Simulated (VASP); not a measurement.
# Electronic density of states of HfO₂

HfO₂, cubic, space group Fm3̄m (No. 225), with a = 5.020 Å. A PBEsol calculation by VASP (11 × 11 × 11 k-points). The cell was relaxed with PBEsol. Zero is the top of the valence band.

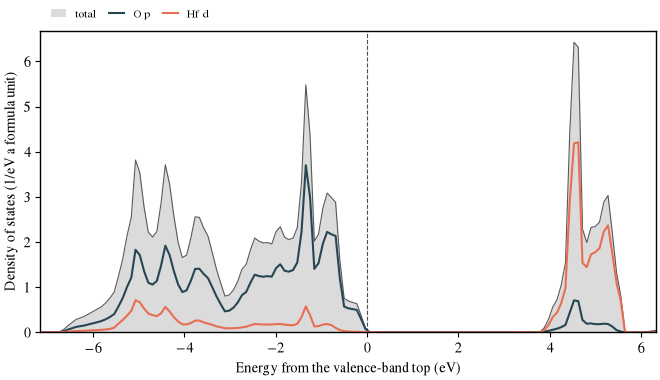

## Read from the plot

1. How wide is the gap?
2. Which orbitals make up the uppermost eV of the valence band?
3. What makes up the first eV above the gap?

## Answers

1. 3.83 eV on this mesh, 3.75 eV along a band path.
2. Mostly O p (about 75 %).
3. Mostly Hf d (about 65 %).

Gaps from PBEsol tend to be too small. The curves by orbital and the shares of the total count only what lies inside spheres round the atoms; the rest lies between them. Spin–orbit coupling is left out. Pure HfO₂ takes this form only at high temperature.

Run time: 13 s on 2 MPI ranks of AMD EPYC 9R45 (Zen 5), shared host (VASP, SCF and DOS, PBEsol, HfO2, 3 atoms, k-mesh 11×11×11, cutoff 520 eV).
